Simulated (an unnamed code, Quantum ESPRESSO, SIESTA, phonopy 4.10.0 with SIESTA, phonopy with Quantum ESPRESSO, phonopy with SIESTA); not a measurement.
# Li (P6/mmm): phonons from several programs, part 2 of 2

How far do programs and bases agree on the phonons of Li (P6/mmm)?

Quantum ESPRESSO 7.5; DFT LDA, scalar-relativistic, plane waves, PseudoDojo norm-conserving pseudopotentials (first level; the others are named where they enter).

So far, highest frequency (cm⁻¹): step 5 (from forces to phonons, Quantum ESPRESSO LDA (own cell)) 368.

This is not the structure that Li takes at ambient pressure and room temperature (bcc); it is a model or a phase of other conditions.

## (8) Force constants by phonopy, SIESTA LDA SZ (own cell)

Level of this step: DFT LDA, numerical atomic orbitals (SZ), PseudoDojo norm-conserving pseudopotentials converted to PSML (phonopy 4.10.0 with SIESTA).

Contents of phonons.py:

```python
import numpy as np
import phonopy

ph = phonopy.load('phonopy_disp.yaml', produce_fc=False, is_nac=False)
f = np.load('forces.npy')
ph.forces = f - f.mean(axis=1, keepdims=True)
ph.produce_force_constants()
ph.symmetrize_force_constants()
ph.run_mesh([2, 2, 2], is_gamma_center=True)
for q, w, x in zip(ph.mesh.qpoints, ph.mesh.weights, ph.mesh.frequencies):
    print('q', np.round(q, 4), 'weight', w, 'THz', np.round(x, 3))
ph.run_mesh([15, 15, 15], is_gamma_center=True)
ph.run_thermal_properties(temperatures=[100, 300], cutoff_frequency=0.05)
for t, F, S, C in zip(*ph.thermal_properties.thermal_properties):
    print(f'T {t:.0f} K  F {F:.3f} kJ/mol  S {S:.3f} J/K/mol  Cv {C:.3f} J/K/mol')
```

Command:

```console
> python phonons.py
```

The program printed:

```text
q [0. 0. 0.] weight 1 THz [-3.482 -0.     0.     0.     6.215  8.795  8.795 10.42  10.42 ]
q [-0.5  0.   0. ] weight 3 THz [-1.904  2.428  4.17   5.323  5.428  5.465  7.212  8.593 12.234]
q [ 0.   0.  -0.5] weight 1 THz [ 3.723  3.723  6.336  6.336  8.947  9.734  9.734 10.598 10.65 ]
q [-0.5  0.  -0.5] weight 3 THz [ 2.786  5.22   5.546  6.356  7.653  9.545 10.08  11.033 11.7  ]
T 100 K  F 11.512 kJ/mol  S 21.299 J/K/mol  Cv 34.040 J/K/mol
T 300 K  F 1.039 kJ/mol  S 78.786 J/K/mol  Cv 65.676 J/K/mol
```

Worked out from the results:

```yaml
share_of_modes_beyond_3i_cm_minus1_on_the_dense_interpolated_mesh: 0.0162
lowest_frequency_on_the_path: -116.1 cm⁻¹
highest_optical_zone_centre_mode_no_lo_to_term: 347.6 cm⁻¹
lowest_optical_zone_centre_mode: -116.1 cm⁻¹
lowest_mode_on_the_q_mesh_acoustic_ones_at_the_zone_centre_apart: -116.1 cm⁻¹
```

No LO-TO term; unit eigenvectors of the mass-weighted matrix. Modes at Γ (negative means imaginary):

| mode | frequency (cm⁻¹) |
| --- | --- |
| 1 | -116.1 |
| 2 | 0.0 |
| 3 | 0.0 |
| 4 | 0.0 |
| 5 | 207.3 |
| 6 | 293.4 |
| 7 | 293.4 |
| 8 | 347.6 |
| 9 | 347.6 |

Frequencies (cm⁻¹) at each irreducible wavevector; negative means imaginary. Frequencies by wavevector:

| q (fractions) | star | mode 1 | mode 2 | mode 3 | mode 4 | mode 5 | mode 6 | mode 7 | mode 8 | mode 9 |
| --- | --- | --- | --- | --- | --- | --- | --- | --- | --- | --- |
| 0 0 0 | 1 | -116.1 | 0 | 0 | 0 | 207.3 | 293.4 | 293.4 | 347.6 | 347.6 |
| -0.5 0 0 | 3 | -63.49 | 80.99 | 139.1 | 177.6 | 181.1 | 182.3 | 240.6 | 286.6 | 408.1 |
| 0 0 -0.5 | 1 | 124.2 | 124.2 | 211.3 | 211.3 | 298.4 | 324.7 | 324.7 | 353.5 | 355.2 |
| -0.5 0 -0.5 | 3 | 92.95 | 174.1 | 185 | 212 | 255.3 | 318.4 | 336.2 | 368 | 390.3 |

Phonopy, no LO-TO term. Phonon branches along the path, in cm⁻¹:

| point | branch 1 | branch 2 | branch 3 | branch 4 | branch 5 | branch 6 | branch 7 | branch 8 | branch 9 |
| --- | --- | --- | --- | --- | --- | --- | --- | --- | --- |
| Γ | -116 | 0 | 0 | 0 | 207 | 293 | 293 | 348 | 348 |
| M | -64 | 81 | 139 | 178 | 181 | 182 | 241 | 287 | 408 |
| K | 46 | 46 | 115 | 158 | 158 | 174 | 313 | 313 | 360 |
| Γ | -116 | 0 | 0 | 0 | 207 | 293 | 293 | 348 | 348 |
| A | 124 | 124 | 211 | 211 | 298 | 325 | 325 | 354 | 355 |
| L | 93 | 174 | 185 | 212 | 255 | 318 | 336 | 368 | 390 |
| H | 46 | 187 | 187 | 245 | 245 | 295 | 348 | 348 | 406 |
| A | 124 | 124 | 211 | 211 | 298 | 325 | 325 | 354 | 355 |
| jump to L | 93 | 174 | 185 | 212 | 255 | 318 | 336 | 368 | 390 |
| M | -64 | 81 | 139 | 178 | 181 | 182 | 241 | 287 | 408 |
| jump to H | 46 | 187 | 187 | 245 | 245 | 295 | 348 | 348 | 406 |
| K | 46 | 46 | 115 | 158 | 158 | 174 | 313 | 313 | 360 |

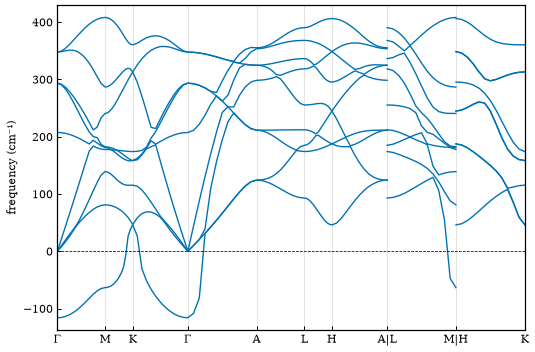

Phonon branches along the path.

The thermal lines of the log leave the imaginary modes out and are not taken as results.

The top of the spectrum, reached at another wavevector, goes from 368 cm⁻¹ in the first level to 408 cm⁻¹, in a cell 22.4 % larger.

## (9) Side by side: Quantum ESPRESSO LDA PseudoDojo 66 (own cell) and SIESTA LDA SZ (own cell)

Modes are matched by rank at each shared wavevector, so modes of unlike symmetry can be paired where their order differs.

Worked out from the results:

```yaml
root_mean_square_difference: 23.23 cm⁻¹
largest_difference: 72.06 cm⁻¹
root_mean_square_difference_on_the_path: 24.5 cm⁻¹
largest_difference_on_the_path: 79.5 cm⁻¹
```

The 12 of 33 modes that differ most. Frequencies side by side:

| q (reciprocal lattice) | mode | Quantum ESPRESSO LDA PseudoDojo 66 (own cell) (cm⁻¹) | SIESTA LDA SZ (own cell) (cm⁻¹) |
| --- | --- | --- | --- |
| 0 0 0 | 5 | 173.1 | 207.3 |
| 0 0 0 | 8 | 318.3 | 347.6 |
| 0 0 0 | 9 | 318.3 | 347.6 |
| -0.5 0 0 | 2 | 44.74 | 80.99 |
| -0.5 0 0 | 8 | 267.3 | 286.6 |
| -0.5 0 0 | 9 | 336 | 408.1 |
| 0 0 -0.5 | 1 | 152 | 124.2 |
| 0 0 -0.5 | 2 | 152 | 124.2 |
| 0 0 -0.5 | 3 | 240 | 211.3 |
| 0 0 -0.5 | 4 | 240 | 211.3 |
| -0.5 0 -0.5 | 8 | 333.9 | 368 |
| -0.5 0 -0.5 | 9 | 354.8 | 390.3 |

Lines: Quantum ESPRESSO LDA PseudoDojo 66 (own cell). The phonon branches at the labelled points (cm⁻¹):

| point | branch 1 | branch 2 | branch 3 | branch 4 | branch 5 | branch 6 | branch 7 | branch 8 | branch 9 |
| --- | --- | --- | --- | --- | --- | --- | --- | --- | --- |
| Γ | -105 | 0 | 0 | 0 | 173 | 283 | 283 | 318 | 318 |
| M | -70 | 45 | 142 | 165 | 169 | 196 | 236 | 267 | 336 |
| K | -33 | -33 | 139 | 140 | 173 | 173 | 277 | 277 | 312 |
| Γ | -105 | 0 | 0 | 0 | 173 | 283 | 283 | 318 | 318 |
| A | 152 | 152 | 240 | 240 | 308 | 342 | 342 | 347 | 352 |
| L | 83 | 156 | 182 | 214 | 244 | 320 | 321 | 334 | 355 |
| H | 23 | 179 | 179 | 231 | 231 | 293 | 320 | 320 | 368 |
| A | 152 | 152 | 240 | 240 | 308 | 342 | 342 | 347 | 352 |
| L | 83 | 156 | 182 | 214 | 244 | 320 | 321 | 334 | 355 |
| M | -70 | 45 | 142 | 165 | 169 | 196 | 236 | 267 | 336 |
| H | 23 | 179 | 179 | 231 | 231 | 293 | 320 | 320 | 368 |
| K | -33 | -33 | 139 | 140 | 173 | 173 | 277 | 277 | 312 |

The same for SIESTA LDA SZ (own cell):

(Unchanged from step 8.)

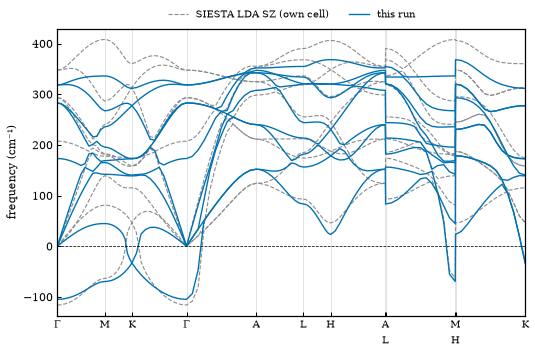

Phonon branches along the path; dashed: SIESTA LDA SZ (own cell).

Differences on the mesh leave out the acoustic modes at Γ and count each listed wavevector once.

The largest difference on the solved modes is 72.1 cm⁻¹, 20 % of the first level's highest frequency, between 336 and 408 cm⁻¹ as paired by rank.

## (10) The ladder

Results are set side by side.

No LO-TO term in any row. Ladder, by row:

| level | volume (Å³/atom) | highest (cm⁻¹) | mean of the real modes (cm⁻¹) | deepest imaginary point, path included (cm⁻¹; 0: none) | zero-point energy (eV/cell) | supercell |
| --- | --- | --- | --- | --- | --- | --- |
| Quantum ESPRESSO LDA PseudoDojo 66 (own cell) | 19.03 | 368.3 | 223.5 | -104.9 | – | 2x2x2 |
| SIESTA LDA SZ (own cell) | 23.3 | 408.1 | 231.6 | -116.1 | – | 2x2x2 |

The highest mode spans 368.3 to 408.1 cm⁻¹ over the rows.

## (11) Results

| Property | Result |
| --- | --- |
| space group after relaxation | P6/mmm |
| highest optical zone-centre mode (no LO-TO term) (first level) | 318.3 cm⁻¹ |
| lowest mode on the q mesh (acoustic ones at the zone centre apart) (first level) | -104.9 cm⁻¹ |
| highest frequency, Quantum ESPRESSO LDA PseudoDojo 66 (own cell) | 368.3 cm⁻¹ |
| highest frequency, SIESTA LDA SZ (own cell) | 408.1 cm⁻¹ |

Each in its own relaxed cell, SIESTA LDA SZ misses Quantum ESPRESSO LDA PseudoDojo 66 by 6.3 % of its highest frequency (root mean square). With Quantum ESPRESSO LDA, Li is unstable, with a mode at 105i cm⁻¹, and its spectrum reaches 368 cm⁻¹. Imaginary modes count as negative numbers here; near zero a small change of the force constants moves a frequency far, so these shares overstate differences in soft modes and another measure could rank the levels otherwise. Where modes are paired by rank, a crossing of modes can hide larger changes than these shares show. These are harmonic frequencies at zero temperature: anharmonic shifts and linewidths and thermal expansion are left out. In a metal the frequencies hang on the k mesh and the smearing, most of all near Kohn anomalies. The unnamed code's run uses PAW files made for PBE under another functional. The q mesh stands for a supercell only 5.7 Å across, so branches between the solved wavevectors are rough. The structure comes from a database and need not be the phase that is stable at ambient conditions. The electrons are smeared by 0.1 eV in the forces, which acts like an electron temperature; in a metal or semimetal, modes can move by several per cent with it and with the k mesh.

Measured cost (LDA, Li), on 4 threads of Arm Neoverse V1, shared host:

| program | run | atoms | k-mesh | cutoff | basis | supercell | wall time |
| --- | --- | --- | --- | --- | --- | --- | --- |
| unnamed code | SCF | 3 | 6×6×6 | 420 eV | – | – | 0.38 s |

[Host names and launcher messages were left out of these logs when they were recorded.]

[Logs are printed without paths, hosts, clocks, repeated set-up lines and the standing remarks that a program may print on its own settings, such as how far it seeks lower states.]

[Hosts, paths, dates, database ids (printed as entryN), source tags and the programs' standing remarks are cut or masked in the printed files.]
